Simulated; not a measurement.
## What a change does: single-point calculation on NiS

System: NiS (8 atoms in the cell).
Method of run A: DFT, LDA, PAW, plane waves, scalar-relativistic, spin-polarised.

The structure derives from an entry of the Crystallography Open Database. Text and figures count atoms from 1; the logs count them from 0 in places.

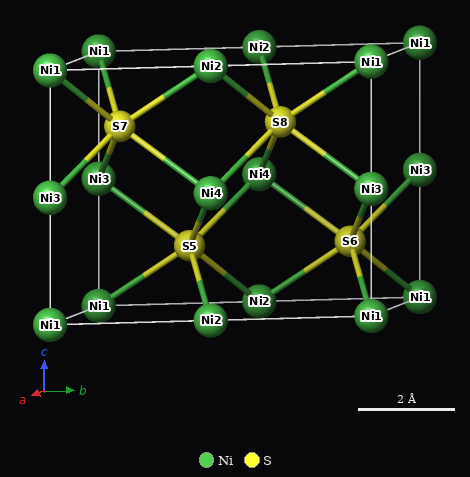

Figure 1. The structure as given in the input (ball-and-stick view of the cell of the calculation, seen slightly off an axis; atoms are numbered from 1 in the order of the input). Near neighbours in the crystal (not all of them lie inside the picture): Ni has 6 S at 2.39 Å; S has 6 Ni at 2.39 Å.

### The input, run A
```yaml
crystal:
  lattice:
    - [3.4394981, 0.0, 0.0]
    - [-3.4394981, 5.95738547, 0.0]
    - [0.0, 0.0, 5.3514]
  atoms:
    - { symbol: Ni, position: [0.0, 0.0, 0.0] }
    - { symbol: Ni, position: [0.0, 0.5, 0.0] }
    - { symbol: Ni, position: [0.0, 0.0, 0.5] }
    - { symbol: Ni, position: [0.0, 0.5, 0.5] }
    - { symbol: S, position: [0.33333333, 0.33333333, 0.25] }
    - { symbol: S, position: [0.33333333, 0.83333333, 0.25] }
    - { symbol: S, position: [0.66666667, 0.16666667, 0.75] }
    - { symbol: S, position: [0.66666667, 0.66666667, 0.75] }
hamiltonian:
  xc: lda
  pseudopotentials: { kind: paw }
basis:
  ecutwfc: 420
kpoints:
  mp_grid: { grid: [6, 3, 4] }
scf:
  occupations: { method: fermi_dirac, width: 0.1 }
  lower_state_search: "off"
output:
  forces: true
  stress: true
magnetization:
  spin_polarized: true
```

Hardware: 2 threads of an x86-64 CPU, shared host.

### Output, shortened to warnings, some set-up lines, iterations and results (run A)
```
Basis set: ecut = 420 eV, 2165 PW (Γ)
Symmetry: 16 space group operations
k-points: 24 of 72
Initial density: superposition of atomic densities (chi_scale 0.1, normalization cell, long waves kept (reshape's long-wave potential 0.00 eV rms))
[...]
SCF iter   1: F=—  HF=-26584.330209 eV  |F-HF|=—  |Δ(HF+E_count)|=         —  Δρ=1.32e-1 (↑1.32e-1 ↓1.32e-1)  dr2=6.72e1  dr2_m=0.00e0  M=0.000 μB ∫|m|=0.000 μB  β_m=0.30  …
SCF iter   2: F=—  HF=-26576.143280 eV  |F-HF|=—  |Δ(HF+E_count)|=    8.19e0  Δρ=3.51e-2 (↑3.51e-2 ↓3.51e-2)  dr2=1.93e0  dr2_m=0.00e0  M=0.000 μB ∫|m|=0.000 μB  β_m=0.28  …
SCF iter   3: F=—  HF=-26575.183227 eV  |F-HF|=—  |Δ(HF+E_count)|=   9.60e-1  Δρ=1.96e-2 (↑1.96e-2 ↓1.96e-2)  dr2=2.15e0  dr2_m=0.00e0  M=0.000 μB ∫|m|=0.000 μB  β_m=0.47  …
SCF iter   4: F=—  HF=-26569.537694 eV  |F-HF|=—  |Δ(HF+E_count)|=    5.65e0  Δρ=1.51e-1 (↑1.10e-1 ↓1.51e-1)  dr2=1.51e0  dr2_m=1.69e1  M=7.992 μB ∫|m|=7.993 μB  ethr=2.01e-3 …
SCF iter   5: F=—  HF=-26573.445881 eV  |F-HF|=—  |Δ(HF+E_count)|=         —  Δρ=6.92e-2 (↑6.92e-2 ↓4.45e-2)  dr2=4.90e-1  dr2_m=3.12e0  M=3.589 μB ∫|m|=3.629 μB  β_m=0.47  …
[... 6 lines ...]
SCF iter  12: F=—  HF=-26574.426123 eV  |F-HF|=—  |Δ(HF+E_count)|=   6.30e-4  Δρ=1.92e-4 (↑1.92e-4 ↓1.92e-4)  dr2=1.04e-4  dr2_m=0.00e0  M=0.000 μB ∫|m|=0.000 μB  β_m=0.56  …
SCF iter  13: F=—  HF=-26574.426112 eV  |F-HF|=—  |Δ(HF+E_count)|=   1.15e-5  Δρ=2.07e-5 (↑2.07e-5 ↓2.07e-5)  dr2=1.66e-6  dr2_m=0.00e0  M=0.000 μB ∫|m|=0.000 μB  β_m=0.78  …
SCF iter  14: F=—  HF=-26574.426110 eV  |F-HF|=—  |Δ(HF+E_count)|=   1.75e-6  Δρ=9.71e-6 (↑9.71e-6 ↓9.71e-6)  dr2=2.97e-7  dr2_m=0.00e0  M=0.000 μB ∫|m|=0.000 μB  β_m=0.77  …
SCF iter  15: F=-26574.426110 eV  HF=-26574.426110 eV  |F-HF|=1.19e-8  |Δ(HF+E_count)|=   3.73e-8  Δρ=2.77e-6 (↑2.77e-6 ↓2.77e-6)  dr2=2.23e-8  dr2_m=0.00e0  M=0.000 μB …
SCF 1 converged in 15 iterations: F = -26574.426110 eV  dr2 = 2.23e-8
SCF converged after 15 iterations
Magnetization: 0.0000 μB (48.0000 up, 48.0000 down)
Absolute magnetization: 0.0000 μB (∫|ρ↑−ρ↓|)
Spin contamination: 0.0000 ħ² per cell (⟨S²⟩ above its minimum at these occupations)
Per-site moments (μB) at R_I (Å): [(0.0, 0.9876963387279205), (0.0, 0.9876963387279207), (0.0, 0.9876963387279207), (0.0, 0.9876963387279207), (0.0, 0.9876963387279207), (0.0, 0.9876963387279207), (0.0, 0.9876963387279207), (0.0, 0.9876963387279205)]
Free energy (F): -26574.426110 eV
Harris-Foulkes:  -26574.426110 eV  (|F-HF|=1.19e-8)
Internal energy: -26574.227817 eV  (E = F + TS)
E sigma→0 (E₀):  -26574.326964 eV
Entropy (-TS):   -0.198293 eV (-24.787 meV/atom)
Fermi energy:    12.413439 eV
--- Per-component energies (eV) ---
  E_band       = -1420.618140
  E_kinetic    = 1560.579588
  E_local      = -18038.673845  (includes V_loc(G=0)·N_el)
  E_nonlocal   = 2696.555715
  E_hartree    = 7651.581855
  E_xc         = -720.283946
  E_vxc        = -785.034000  (∫ρ·V_xc dr)
  E_paw        = -8545.597468  (= ΣΔE_a)
  E_vpaw       = -2157.192091  (= ΣTr[D̂ρ^β])
  E_aug_tail   = 0.001690  (compensation charges beyond the density's cutoff)
  E_ewald      = -11180.740678
  E_core_change = 2.349272  (= ΣΔE_core)
  E_smearing   = -0.198293  (= −TS)
  E_closure    = -0.000000  (closes the sum)
  Σ components = -26574.426110   (vs F -26574.426110, Δ=0.00e0)
--- Forces (eV/Å), atoms counted from 1 ---
  atom   1  Ni     0.00000000     0.00000000     0.00000000
  atom   2  Ni     0.00000000     0.00000000     0.00000000
  atom   3  Ni    -0.00000000    -0.00000000    -0.00000000
  atom   4  Ni    -0.00000000     0.00000000    -0.00000000
  atom   5  S      0.00000000     0.00000013     0.00000000
  atom   6  S      0.00000000     0.00000013     0.00000000
  atom   7  S      0.00000000    -0.00000013     0.00000000
  atom   8  S      0.00000000    -0.00000013     0.00000000
  max |Σ_I F_I| component: 1.04e-17 eV/Å
--- Stress (GPa, compression-positive) ---
      -11.866422      -0.000000       0.000000
       -0.000000     -11.866419       0.000000
        0.000000       0.000000     -17.187287
  P = ⅓ Tr σ = -13.6400 GPa (-136.400 kbar)
```

For run B the input was changed thus:
```diff
-magnetization:
-  spin_polarized: true
```

Predict how the results change.

The energy is the same within 0.01 meV per atom. The SCF takes 7 iterations against 15. The two runs start from different initial densities, which also moves the count.

### Output, shortened to warnings, some set-up lines, iterations and results (run B)
```
Basis set: ecut = 420 eV, 2165 PW (Γ)
Symmetry: 16 space group operations
k-points: 24 of 72
Initial density: superposition of atomic densities (neutral atoms: chi_scale 0, normalization atom), corrected by the library's trained network
[...]
SCF iter   1: F=—  HF=-26574.449483 eV  |F-HF|=—  |Δ(HF+E_count)|=         —  Δρ=1.16e-2  dr2=5.55e-2  ethr=1.77e-3  ⟨swp⟩=6.0  Hψ=4909  notcnv=0
SCF iter   2: F=—  HF=-26574.431444 eV  |F-HF|=—  |Δ(HF+E_count)|=   1.80e-2  Δρ=4.85e-3  dr2=2.07e-2  ethr=5.78e-5  ⟨swp⟩=2.2  Hψ=2764  notcnv=0
SCF iter   3: F=—  HF=-26574.427198 eV  |F-HF|=—  |Δ(HF+E_count)|=   4.25e-3  Δρ=1.99e-3  dr2=4.75e-3  ethr=2.15e-5  ⟨swp⟩=1.0  Hψ=1344  notcnv=0
SCF iter   4: F=—  HF=-26574.426129 eV  |F-HF|=—  |Δ(HF+E_count)|=   1.07e-3  Δρ=3.57e-4  dr2=1.28e-4  ethr=4.94e-6  ⟨swp⟩=2.3  Hψ=2031  notcnv=0
SCF iter   5: F=—  HF=-26574.426105 eV  |F-HF|=—  |Δ(HF+E_count)|=   2.35e-5  Δρ=5.21e-5  dr2=1.61e-6  ethr=1.33e-7  ⟨swp⟩=2.4  Hψ=2056  notcnv=0
SCF iter   6: F=—  HF=-26574.426110 eV  |F-HF|=—  |Δ(HF+E_count)|=   4.63e-6  Δρ=1.61e-5  dr2=1.74e-7  ethr=1.68e-9  ⟨swp⟩=2.1  Hψ=2254  notcnv=0
SCF iter   7: F=-26574.426110 eV  HF=-26574.426110 eV  |F-HF|=7.69e-9  |Δ(HF+E_count)|=   8.23e-9  Δρ=5.23e-6  dr2=2.64e-8  ethr=1.04e-10  ⟨swp⟩=4.0  Hψ=4756  notcnv=0
SCF 1 converged in 7 iterations: F = -26574.426110 eV  dr2 = 2.64e-8
SCF converged after 7 iterations
Free energy (F): -26574.426110 eV
Harris-Foulkes:  -26574.426110 eV  (|F-HF|=7.69e-9)
Internal energy: -26574.227814 eV  (E = F + TS)
E sigma→0 (E₀):  -26574.326962 eV
Entropy (-TS):   -0.198296 eV (-24.787 meV/atom)
Fermi energy:    12.413437 eV
--- Per-component energies (eV) ---
  E_band       = -1420.617472
  E_kinetic    = 1560.582138
  E_local      = -18038.645718  (includes V_loc(G=0)·N_el)
  E_nonlocal   = 2696.549106
  E_hartree    = 7651.557084
  E_xc         = -720.285386
  E_vxc        = -785.035804  (∫ρ·V_xc dr)
  E_paw        = -8545.595323  (= ΣΔE_a)
  E_vpaw       = -2157.193860  (= ΣTr[D̂ρ^β])
  E_aug_tail   = 0.001690  (compensation charges beyond the density's cutoff)
  E_ewald      = -11180.740678
  E_core_change = 2.349272  (= ΣΔE_core)
  E_smearing   = -0.198296  (= −TS)
  E_closure    = -0.000000  (closes the sum)
  Σ components = -26574.426110   (vs F -26574.426110, Δ=0.00e0)
--- Forces (eV/Å), atoms counted from 1 ---
  atom   1  Ni     0.00000000     0.00000000     0.00000000
  atom   2  Ni     0.00000000     0.00000000     0.00000000
  atom   3  Ni    -0.00000000     0.00000000    -0.00000000
  atom   4  Ni    -0.00000000    -0.00000000    -0.00000000
  atom   5  S      0.00000000    -0.00000687    -0.00000000
  atom   6  S     -0.00000000    -0.00000687    -0.00000000
  atom   7  S      0.00000000     0.00000687     0.00000000
  atom   8  S      0.00000000     0.00000687     0.00000000
  max |Σ_I F_I| component: 6.94e-18 eV/Å
--- Stress (GPa, compression-positive) ---
      -11.867025      -0.000000       0.000000
        0.000000     -11.867123       0.000000
        0.000000       0.000000     -17.188005
  P = ⅓ Tr σ = -13.6407 GPa (-136.407 kbar)
```

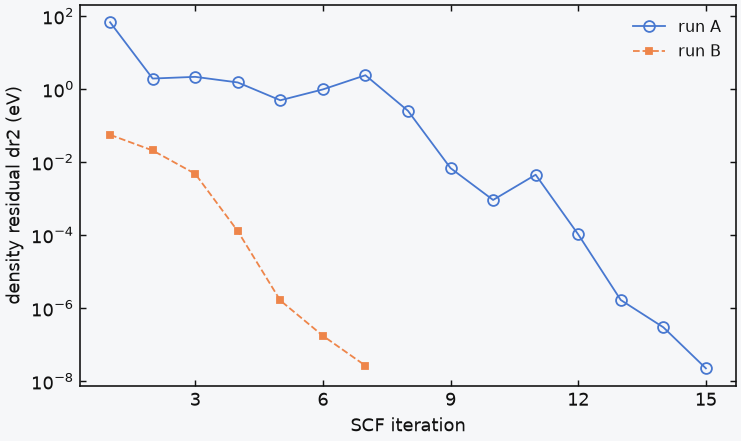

Figure 2. Convergence of the two runs: density residual dr2 against the SCF iteration. Run A takes 15 iterations in all, and run B takes 7.

### The two runs side by side

| quantity | run A | run B |
| --- | --- | --- |
| outcome | converged | converged |
| free energy per atom (eV) | −3321.8033 | −3321.8033 |
| energy per atom, smearing taken to zero (eV) | −3321.7909 | −3321.7909 |
| net moment of the cell (μB) | 0.00 | – |
| absolute moment of the cell (μB) | 0.00 | – |
| pressure (GPa) | −13.64 | −13.64 |
| largest force (eV/Å) | 0.000 | 0.000 |
| SCF iterations | 15 | 7 |
| irreducible k-points | 24 | 24 |
| plane waves at Γ | 2165 | 2165 |
| wall time (shared host) | 20 s | 7.9 s |

For both runs: The cell is under a tension of 13.6 GPa at this level, so it is not at its equilibrium volume. For run A: Warnings: spin is on but no starting moments are given. For run B: The run has no spin polarisation, so a magnetic state may lie lower.
